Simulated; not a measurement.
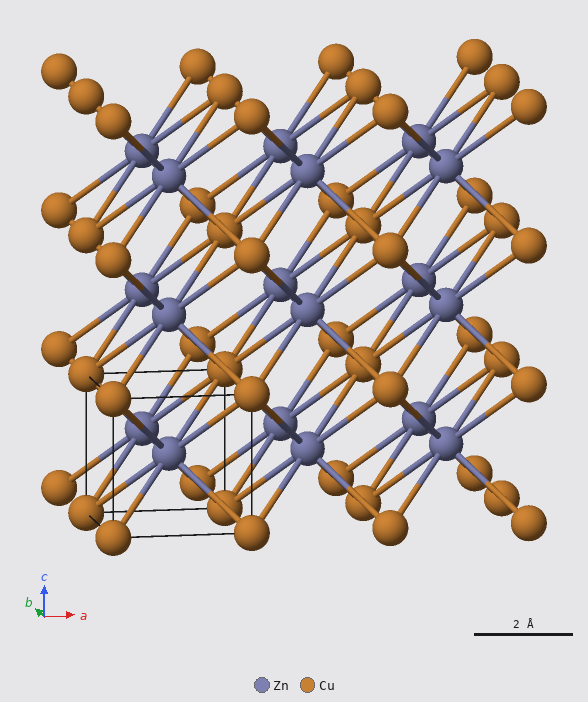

*The structure as given in the input (ball-and-stick view of the cell of the calculation, repeated 3 × 2 × 3, seen slightly off an axis).*

Near neighbours in the crystal (not all of them lie inside the picture): Zn has 8 Cu at 2.52 Å; Cu has 8 Zn at 2.52 Å.

ZnCu: elastic-constant calculation

The run: elastic-constant calculation of ZnCu (Pm-3m, 2 atoms in the cell). Method and program: DFT, PBEsol, PAW with the program's default frozen-core files, scalar-relativistic; elastic constants from stresses of strained cells, no spin polarisation.

The structure derives from an entry of the Crystallography Open Database. It belongs to a series of runs on one base structure; here: at zero pressure.

The input
```yaml
crystal:
  lattice:
    - [2.90850501273, 0.0, 0.0]
    - [0.0, 2.90850501273, 0.0]
    - [0.0, 0.0, 2.90850501273]
  atoms:
    - { symbol: Zn, position: [0.5, 0.5, 0.5] }
    - { symbol: Cu, position: [0.0, 0.0, 0.0] }
kpoints:
  mp_grid: { grid: [16, 16, 16] }
scf:
  occupations: { method: fermi_dirac, width: 0.1 }
hamiltonian:
  xc: pbesol
  pseudopotentials: { kind: paw }
elastic:
  mode: relaxed_ion
  stencil: two_point
  amplitude: 0.005
```

Machine: 1 thread of Arm Neoverse V2, 24 GiB of memory available, shared host.

Command:
```bash
dft run input.yaml --threads 1 --pin off --max-ram 3072MiB --backend cpu --events-out ev --progress --plain --runs-dir out
```

What the program printed
```
Engine: dft, aarch64-unknown-linux-gnu
Pseudopotentials: kind: paw
Pseudopotential: Zn, paw, valence charge 12, recommended cutoff 420 eV (normal), Zn.paw
Pseudopotential: Cu, paw, valence charge 19, recommended cutoff 420 eV (normal), Cu.paw
Functional definition: PBEsol
  exchange = pbesol_x
  correlation = pbesol_c
Crystal: 2 atoms, lattice volume = 24.604 Å³
Basis set: ecut = 420 eV, 461 PW (Γ), exchange–correlation on 40×40×40 points (8 copies of the dense FFT grid, shifted against one another)
Bands: 20, of which v1, the nominal top of the filled ones, is band 16 counted from 1 (15 counted from 0)
Symmetry: 48 space group operations
Space group: Pm-3m (ITA 221), of the structure as read, at distance tolerance 2.9e-5 Å
k-points: 165 of 4096
Non-local potential: Zn, projectors of the file, l = 0: 2, l = 1: 2, l = 2: 3, l = 3: 1
Non-local potential: Cu, projectors of the file, l = 0: 3, l = 1: 2, l = 2: 3, l = 3: 1
PAW form: soft (Blöchl's): semilocal exchange-correlation on the pseudo side does not see the compensation charge
PAW frozen core: Zn, regenerated for the run's functional, and the local potential with it (the file was generated under x = pbe(κ = 0.804, μ = 0.2195149727645171), c = pbe(β = 0.06672455060314922))
PAW frozen core: Cu, regenerated for the run's functional, and the local potential with it (the file was generated under x = pbe(κ = 0.804, μ = 0.2195149727645171), c = pbe(β = 0.06672455060314922))
PAW one-centre angular grid: Zn, 590 points (default); XC on 64 Gauss nodes
PAW one-centre angular grid: Cu, 590 points (default); XC on 64 Gauss nodes
Initial density: superposition of atomic densities (neutral atoms: chi_scale 0, normalization atom), corrected by the library's trained network
Initial wavefunctions: pseudopotential atomic-orbital guess
Functional: x = pbesol(κ = 0.804, μ = 0.12345679012345678), c = pbesol(β = 0.046)
SCF iter   1: F=—  HF=-9869.895973 eV  |F-HF|=—  |Δ(HF+E_count)|=         —  Δρ=1.40e-2  dr2=2.57e-2  ethr=1.77e-3  ⟨swp⟩=5.3  Hψ=13987  notcnv=0
preconditioner: auto → none  [metal: Δε(μ)=0.032 eV  Ē_g=12.980 eV  σ=0.100 eV  W_gap=0.08  n_scr=6 (ndim 8)  ℏωp=35.9 eV  f_vac=0.000  D(μ)=0.52/eV (n_scr^D=0)  sad-step TF]
SCF iter   2: F=—  HF=-9869.890917 eV  |F-HF|=—  |Δ(HF+E_count)|=   5.06e-3  Δρ=2.87e-3  dr2=1.30e-3  ethr=8.30e-5  ⟨swp⟩=2.1  Hψ=6255  notcnv=0  defer=23
SCF iter   3: F=—  HF=-9869.890611 eV  |F-HF|=—  |Δ(HF+E_count)|=   3.06e-4  Δρ=9.88e-4  dr2=1.35e-4  ethr=4.18e-6  ⟨swp⟩=1.1  Hψ=3322  notcnv=0  defer=23
SCF iter   4: F=—  HF=-9869.890562 eV  |F-HF|=—  |Δ(HF+E_count)|=   4.88e-5  Δρ=1.99e-4  dr2=5.17e-6  ethr=4.37e-7  ⟨swp⟩=2.0  Hψ=4897  notcnv=0  defer=23
SCF iter   5: F=—  HF=-9869.890550 eV  |F-HF|=—  |Δ(HF+E_count)|=   1.16e-5  Δρ=4.66e-5  dr2=2.30e-7  ethr=1.67e-8  ⟨swp⟩=2.0  Hψ=5114  notcnv=0  defer=23
SCF iter   6: F=—  HF=-9869.890548 eV  |F-HF|=—  |Δ(HF+E_count)|=   2.37e-6  Δρ=4.90e-6  dr2=1.92e-9  ethr=7.41e-10  ⟨swp⟩=2.0  Hψ=5333  notcnv=0  defer=23
SCF iter   7: F=—  HF=-9869.890548 eV  |F-HF|=—  |Δ(HF+E_count)|=   6.20e-9  Δρ=8.67e-7  dr2=1.03e-10  ethr=6.20e-12  ⟨swp⟩=2.2  Hψ=5798  notcnv=0  defer=23
SCF iter   8: F=—  HF=-9869.890548 eV  |F-HF|=—  |Δ(HF+E_count)|=  7.28e-11  Δρ=3.30e-8  dr2=8.67e-14  ethr=1.00e-12  ⟨swp⟩=4.6  Hψ=17242  notcnv=0
SCF iter   9: F=-9869.890548 eV  HF=-9869.890548 eV  |F-HF|=1.82e-12  |Δ(HF+E_count)|=    0.00e0  Δρ=2.22e-9  dr2=5.13e-16  ethr=1.00e-12  ⟨swp⟩=4.2  Hψ=11733  notcnv=0
SCF 1 converged in 9 iterations: F = -9869.890548 eV  dr2 = 5.13e-16
  greatest PAW one-centre occupation: 1.000 electrons in one spin orbital (limit 2), on the Cu atom at site 1 (counted from 0), in its partial waves of l = 0
Crystal: 2 atoms, lattice volume = 24.481 Å³
Symmetry: 16 space group operations
k-points: 405 of 4096
Initial density: handed on by an earlier stage of this run
Initial wavefunctions: those handed on with the density
iter 1 solved again at ethr=1.75e-6 eV; its pass at ethr=3.10e-3 eV (dr2=5.43e-4 eV) is discarded
SCF iter   1: F=—  HF=-9869.890393 eV  |F-HF|=—  |Δ(HF+E_count)|=         —  Δρ=1.74e-3  dr2=5.31e-4  ethr=1.75e-6  ⟨swp⟩=2.0  Hψ=41175  notcnv=0  defer=2
preconditioner: auto → none  [metal: Δε(μ)=0.021 eV  Ē_g=13.078 eV  σ=0.100 eV  W_gap=0.05  n_scr=6 (ndim 8)  ℏωp=36.0 eV  f_vac=0.000  D(μ)=0.51/eV (n_scr^D=0)]
SCF iter   2: F=—  HF=-9869.890296 eV  |F-HF|=—  |Δ(HF+E_count)|=   9.63e-5  Δρ=2.11e-4  dr2=4.49e-6  ethr=1.71e-6  ⟨swp⟩=2.1  Hψ=10232  notcnv=0  defer=2
SCF iter   3: F=—  HF=-9869.890283 eV  |F-HF|=—  |Δ(HF+E_count)|=   1.37e-5  Δρ=1.36e-4  dr2=3.52e-6  ethr=1.45e-8  ⟨swp⟩=2.0  Hψ=14360  notcnv=0  defer=2
SCF iter   4: F=—  HF=-9869.890283 eV  |F-HF|=—  |Δ(HF+E_count)|=   5.31e-7  Δρ=2.26e-5  dr2=4.37e-8  ethr=1.14e-8  ⟨swp⟩=2.6  Hψ=12672  notcnv=0  defer=2
SCF iter   5: F=—  HF=-9869.890283 eV  |F-HF|=—  |Δ(HF+E_count)|=   1.86e-8  Δρ=1.27e-5  dr2=1.56e-8  ethr=1.41e-10  ⟨swp⟩=2.0  Hψ=12627  notcnv=0  defer=2
SCF iter   6: F=—  HF=-9869.890283 eV  |F-HF|=—  |Δ(HF+E_count)|=   8.61e-9  Δρ=1.55e-6  dr2=3.02e-10  ethr=5.02e-11  ⟨swp⟩=2.0  Hψ=12245  notcnv=0  defer=2
SCF iter   7: F=—  HF=-9869.890283 eV  |F-HF|=—  |Δ(HF+E_count)|=  8.00e-11  Δρ=1.59e-7  dr2=3.15e-12  ethr=9.74e-13 (applied; sched 1.00e-12)  ⟨swp⟩=2.0  Hψ=14050  notcnv=0  defer=2
SCF iter   8: F=-9869.890283 eV  HF=-9869.890283 eV  |F-HF|=5.46e-12  |Δ(HF+E_count)|=    0.00e0  Δρ=1.07e-8  dr2=2.48e-14  ethr=1.00e-12  ⟨swp⟩=3.9  Hψ=36433  notcnv=0
SCF 2 converged in 8 iterations: F = -9869.890283 eV  dr2 = 2.48e-14
Crystal: 2 atoms, lattice volume = 24.727 Å³
iter 1 solved again at ethr=3.45e-9 eV; its pass at ethr=3.10e-3 eV (dr2=1.07e-6 eV) is discarded
SCF iter   1: F=—  HF=-9869.890269 eV  |F-HF|=—  |Δ(HF+E_count)|=         —  Δρ=4.52e-4  dr2=1.08e-6  ethr=3.45e-9  ⟨swp⟩=2.0  Hψ=40554  notcnv=0  defer=2
preconditioner: auto → none  [metal: Δε(μ)=0.010 eV  Ē_g=13.010 eV  σ=0.100 eV  W_gap=0.03  n_scr=6 (ndim 8)  ℏωp=35.8 eV  f_vac=0.000  D(μ)=0.52/eV (n_scr^D=0)]
SCF iter   2: F=—  HF=-9869.890295 eV  |F-HF|=—  |Δ(HF+E_count)|=   2.61e-5  Δρ=2.26e-4  dr2=2.63e-7  ethr=3.45e-9  ⟨swp⟩=1.0  Hψ=8060  notcnv=0  defer=2
SCF iter   3: F=—  HF=-9869.890300 eV  |F-HF|=—  |Δ(HF+E_count)|=   5.51e-6  Δρ=6.93e-6  dr2=5.33e-9  ethr=8.49e-10  ⟨swp⟩=1.0  Hψ=8060  notcnv=0  defer=2
SCF iter   4: F=—  HF=-9869.890300 eV  |F-HF|=—  |Δ(HF+E_count)|=   1.13e-9  Δρ=7.36e-7  dr2=6.16e-11  ethr=1.72e-11  ⟨swp⟩=2.0  Hψ=12877  notcnv=0  defer=2
SCF iter   5: F=—  HF=-9869.890300 eV  |F-HF|=—  |Δ(HF+E_count)|=  3.64e-12  Δρ=1.93e-7  dr2=5.51e-12  ethr=1.99e-13 (applied; sched 1.00e-12)  ⟨swp⟩=2.1  Hψ=11595  notcnv=0  defer=29
SCF iter   6: F=—  HF=-9869.890300 eV  |F-HF|=—  |Δ(HF+E_count)|=  3.64e-12  Δρ=4.80e-8  dr2=2.06e-13  ethr=1.78e-14 (applied; sched 1.00e-12)  ⟨swp⟩=2.0  Hψ=12627  notcnv=0  defer=38
SCF iter   7: F=-9869.890300 eV  HF=-9869.890300 eV  |F-HF|=1.82e-12  |Δ(HF+E_count)|=  1.82e-12  Δρ=1.15e-8  dr2=1.19e-14  ethr=1.00e-12  ⟨swp⟩=4.1  Hψ=27377  notcnv=0
SCF 3 converged in 7 iterations: F = -9869.890300 eV  dr2 = 1.19e-14
Symmetry: 8 space group operations
k-points: 657 of 4096
iter 1 solved again at ethr=2.59e-8 eV; its pass at ethr=3.10e-3 eV (dr2=8.02e-6 eV) is discarded
SCF iter   1: F=—  HF=-9869.890378 eV  |F-HF|=—  |Δ(HF+E_count)|=         —  Δρ=2.16e-4  dr2=3.01e-6  ethr=2.59e-8  ⟨swp⟩=3.1  Hψ=74066  notcnv=0  defer=7
preconditioner: auto → none  [metal: Δε(μ)=0.002 eV  Ē_g=13.049 eV  σ=0.100 eV  W_gap=0.01  n_scr=6 (ndim 8)  ℏωp=35.9 eV  f_vac=0.000  D(μ)=0.51/eV (n_scr^D=0)]
SCF iter   2: F=—  HF=-9869.890374 eV  |F-HF|=—  |Δ(HF+E_count)|=   3.92e-6  Δρ=9.65e-5  dr2=6.13e-7  ethr=9.70e-9  ⟨swp⟩=1.0  Hψ=13083  notcnv=0  defer=7
SCF iter   3: F=—  HF=-9869.890374 eV  |F-HF|=—  |Δ(HF+E_count)|=   1.87e-7  Δρ=3.71e-6  dr2=1.16e-9  ethr=1.98e-9  ⟨swp⟩=2.4  Hψ=19732  notcnv=0  defer=7
SCF iter   4: F=—  HF=-9869.890374 eV  |F-HF|=—  |Δ(HF+E_count)|=   1.30e-9  Δρ=2.67e-6  dr2=1.01e-9  ethr=3.74e-12  ⟨swp⟩=2.0  Hψ=22013  notcnv=0  defer=7
SCF iter   5: F=—  HF=-9869.890374 eV  |F-HF|=—  |Δ(HF+E_count)|=  4.82e-10  Δρ=2.30e-7  dr2=4.26e-12  ethr=3.27e-12  ⟨swp⟩=2.0  Hψ=18951  notcnv=0  defer=7
SCF iter   6: F=—  HF=-9869.890374 eV  |F-HF|=—  |Δ(HF+E_count)|=    0.00e0  Δρ=5.69e-8  dr2=2.43e-13  ethr=1.38e-14 (applied; sched 1.00e-12)  ⟨swp⟩=2.1  Hψ=21526  notcnv=0  defer=62
SCF iter   7: F=—  HF=-9869.890374 eV  |F-HF|=—  |Δ(HF+E_count)|=  3.64e-12  Δρ=3.24e-8  dr2=1.34e-13  ethr=1.00e-12  ⟨swp⟩=4.4  Hψ=47742  notcnv=0
SCF iter   8: F=-9869.890374 eV  HF=-9869.890374 eV  |F-HF|=0.00e0  |Δ(HF+E_count)|=  1.82e-12  Δρ=3.00e-9  dr2=7.29e-16  ethr=1.00e-12  ⟨swp⟩=4.0  Hψ=45111  notcnv=0
SCF 4 converged in 8 iterations: F = -9869.890374 eV  dr2 = 7.29e-16
iter 1 solved again at ethr=1.04e-11 eV; its pass at ethr=3.10e-3 eV (dr2=3.23e-9 eV) is discarded
SCF iter   1: F=—  HF=-9869.890375 eV  |F-HF|=—  |Δ(HF+E_count)|=         —  Δρ=4.72e-6  dr2=3.44e-9  ethr=1.04e-11  ⟨swp⟩=3.4  Hψ=76351  notcnv=0  defer=2
preconditioner: auto → none  [metal: Δε(μ)=0.003 eV  Ē_g=13.049 eV  σ=0.100 eV  W_gap=0.01  n_scr=6 (ndim 8)  ℏωp=35.9 eV  f_vac=0.000  D(μ)=0.51/eV (n_scr^D=0)]
SCF iter   2: F=—  HF=-9869.890374 eV  |F-HF|=—  |Δ(HF+E_count)|=   1.79e-6  Δρ=2.27e-6  dr2=6.87e-10  ethr=1.04e-11  ⟨swp⟩=2.0  Hψ=19674  notcnv=0  defer=2
SCF iter   3: F=—  HF=-9869.890374 eV  |F-HF|=—  |Δ(HF+E_count)|=  4.37e-11  Δρ=9.27e-7  dr2=1.14e-10  ethr=2.22e-12  ⟨swp⟩=2.0  Hψ=17790  notcnv=0  defer=2
SCF iter   4: F=—  HF=-9869.890374 eV  |F-HF|=—  |Δ(HF+E_count)|=  6.37e-11  Δρ=1.33e-7  dr2=1.62e-12  ethr=3.68e-13 (applied; sched 1.00e-12)  ⟨swp⟩=2.0  Hψ=18462  notcnv=0  defer=12
SCF iter   5: F=—  HF=-9869.890374 eV  |F-HF|=—  |Δ(HF+E_count)|=  1.82e-12  Δρ=3.46e-8  dr2=9.24e-14  ethr=1.00e-12  ⟨swp⟩=3.5  Hψ=56214  notcnv=0
SCF iter   6: F=-9869.890374 eV  HF=-9869.890374 eV  |F-HF|=5.46e-12  |Δ(HF+E_count)|=  3.64e-12  Δρ=1.68e-8  dr2=3.28e-14  ethr=1.00e-12  ⟨swp⟩=4.1  Hψ=45495  notcnv=0
SCF 5 converged in 6 iterations: F = -9869.890374 eV  dr2 = 3.28e-14
SCF converged after 9 iterations
Free energy (F): -9869.890548 eV
Harris-Foulkes:  -9869.890548 eV  (|F-HF|=1.82e-12)
Internal energy: -9869.874004 eV  (E = F + TS)
E sigma→0 (E₀):  -9869.882276 eV
Entropy (-TS):   -0.016544 eV (-8.272 meV/atom)
Fermi energy:    15.042294 eV
--- Per-component energies (eV) ---
  E_band       = -302.733315
  E_kinetic    = 432.873829
  E_local      = -5700.721795  (includes V_loc(G=0)·N_el)
  E_nonlocal   = 1003.612540
  E_hartree    = 2486.137572
  E_xc         = -226.422994
  E_vxc        = -170.129188  (∫ρ·V_xc dr)
  E_paw        = -3414.237355  (= ΣΔE_a)
  E_vpaw       = -840.643686  (= ΣTr[D̂ρ^β])
  E_aug_tail   = -0.000160  (compensation charges beyond the density's cutoff)
  E_ewald      = -4452.119198
  E_core_change = 1.003557  (= ΣΔE_core)
  E_smearing   = -0.016544  (= −TS)
  E_closure    = 0.000000  (closes the sum)
  Σ components = -9869.890548   (vs F -9869.890548, Δ=0.00e0)
--- Forces (eV/Å), atoms counted from 1 ---
  atom   1  Zn     0.00000000     0.00000000    -0.00000000
  atom   2  Cu    -0.00000000     0.00000000    -0.00000000
  max |Σ_I F_I| component: 3.33e-29 eV/Å
--- Stress (GPa, compression-positive) ---
        0.008827       0.000000       0.000000
        0.000000       0.008827       0.000000
        0.000000       0.000000       0.008827
  P = ⅓ Tr σ = 0.0088 GPa (0.088 kbar)
--- Band table (eV; the first three rows and the last of 165) ---
  k-point 0: bands = ["-97.7309", "-55.2508", "-55.2508", "-55.2508", "4.3467", "7.1055", "7.1055", "7.8725", "7.8725", "7.8725", "11.3742", "11.3742", "12.2697", "12.2697", "12.2697", "21.3140", "21.3140", "21.3140", "26.5079", "26.5079"]
  k-point 1: bands = ["-97.7309", "-55.2512", "-55.2507", "-55.2507", "4.4195", "7.1151", "7.1220", "7.8658", "7.8658", "7.8761", "11.3687", "11.3812", "12.2430", "12.2430", "12.2663", "20.6149", "21.4270", "21.4270", "26.5445", "26.9439"]
  k-point 2: bands = ["-97.7309", "-55.2525", "-55.2507", "-55.2507", "4.6360", "7.1423", "7.1700", "7.8468", "7.8468", "7.8865", "11.3529", "11.3979", "12.1690", "12.1690", "12.2567", "19.1555", "21.7596", "21.7596", "26.6550", "27.3216"]
  k-point 164: bands = ["-97.7290", "-55.2607", "-55.2607", "-55.2607", "7.2371", "7.2371", "7.2371", "8.2075", "8.2075", "10.5745", "10.5745", "10.5745", "12.5416", "12.5416", "19.1233", "19.4191", "19.4191", "19.4191", "19.6718", "19.6718"]
--- Elastic constants: 2 strain directions × 2 members + reference (group order 48) ---
  dense FFT box of the reference and of every strained cell: 20×20×20
  strains applied: 11, 23; error gains: componentwise 1.00 (the most a stress slope's error grows in a printed constant), spectral 1.73 (1 for all six strains in a standard setting)
  C = ∂σ_k/∂η_j (tension-positive GPa; Voigt order 11 22 33 23 13 12):
       137.560    136.641    136.641     -0.000     -0.000     -0.000
       136.641    137.560    136.641     -0.000     -0.000     -0.000
       136.641    136.641    137.560     -0.000     -0.000     -0.000
        -0.000      0.000     -0.000     93.995      0.000     -0.000
         0.000      0.000     -0.000      0.000     93.995      0.000
        -0.000     -0.000     -0.000      0.000      0.000     93.995
  reference stress σ⁰ (GPa):     -0.009     -0.009     -0.009     -0.000     -0.000     -0.000
  C* (energy form; C + prestress term) asymmetry max|C*_kj − C*_jk| = 2.842e-14 GPa — a small one proves nothing (zero by symmetry where the batch's group is 432, −43m or m−3m); a large one is finite-difference/SCF noise where every solve meets its electron count
  moduli (Voigt/Reuss/Hill, GPa): K = 136.95/136.95/136.95   G = 56.58/1.14/28.86   E = 80.90   ν = 0.402
  mechanically stable: yes (min eigenvalue of sym C = 0.92 GPa)
  strain η (Voigt 11):  stress-route row diagonal C_11 = 137.56 GPa, energy-path curvature d²(F+E_count+ΔE)/dδ²/Ω₀ = 137.34 GPa
         δ    σ_11 (GPa)             F (eV)   n_scf  n_hpsi   n_pw
    -5.000e-3      -0.7063       -9869.8902832       8  160300    500   relax 0 steps, max|allowed force component| 5.32e-30 eV/Å
     5.000e-3       0.6693       -9869.8903002       7  127668    500   relax 0 steps, max|allowed force component| 1.58e-30 eV/Å
  strain η (Voigt 23):  stress-route row diagonal C_44 = 94.00 GPa, energy-path curvature d²(F+E_count+ΔE)/dδ²/Ω₀ = 94.13 GPa
         δ    σ_23 (GPa)             F (eV)   n_scf  n_hpsi   n_pw
    -5.000e-3      -0.4700       -9869.8903737       8  272804    500   relax 0 steps, max|allowed force component| 3.16e-30 eV/Å
     5.000e-3       0.4700       -9869.8903737       6  244554    500   relax 0 steps, max|allowed force component| 3.16e-30 eV/Å
```

File elastic.tsv
```
# convention: tension-positive GPa; Voigt order 11 22 33 23 13 12; engineering shear strains; stresses and constants hold the Pulay correction, whose part of sigma0, of c and of each member's stress the lines and columns named pulay_correction_..._gpa give (of
# sigma0_gpa = -8.8272784030e-3 -8.8272784030e-3 -8.8272784029e-3 -0.0000000000e0 -0.0000000000e0 -2.7793334197e-16
# pulay_correction_sigma0_gpa = -1.4146699346e-1 -1.4146699346e-1 -1.4146699346e-1 -0.0000000000e0 -4.5236546544e-20 -0.0000000000e0
# c_energy_asymmetry_gpa = 2.8421709430e-14
# group_order = 48
# error_gain_componentwise = 1.0000000000e0	error_gain_spectral = 1.7320508076e0
# k_voigt_gpa = 1.3694723901e2	k_reuss_gpa = 1.3694723901e2	k_hill_gpa = 1.3694723901e2
# g_voigt_gpa = 5.6581005079e1	g_reuss_gpa = 1.1409750593e0	g_hill_gpa = 2.8860990069e1
# youngs_gpa = 8.0899879786e1	poisson = 4.0154373761e-1
# min_eigenvalue_gpa = 9.1947677401e-1	stable = true
# k	c_k1_gpa	c_k2_gpa	c_k3_gpa	c_k4_gpa	c_k5_gpa	c_k6_gpa	c_energy_k1_gpa	c_energy_k2_gpa	c_energy_k3_gpa	c_energy_k4_gpa	c_energy_k5_gpa	c_energy_k6_gpa	pulay_correction_c_k1_gpa	pulay_correction_c_k2_gpa	pulay_correction_c_k3_gpa	pulay_correction_c_k4_gpa	pu
```

Summary

```tsv
quantity	value
outcome	converged
space group (tolerance 0.01 Å)	Pm-3m (221)
electrons treated	31
free energy	−9869.8905 eV
Fermi energy	15.042 eV
pressure	0.01 GPa
largest force (length of the vector)	under 0.001 eV/Å
wall time	59 s
peak memory	0.57 GiB
```
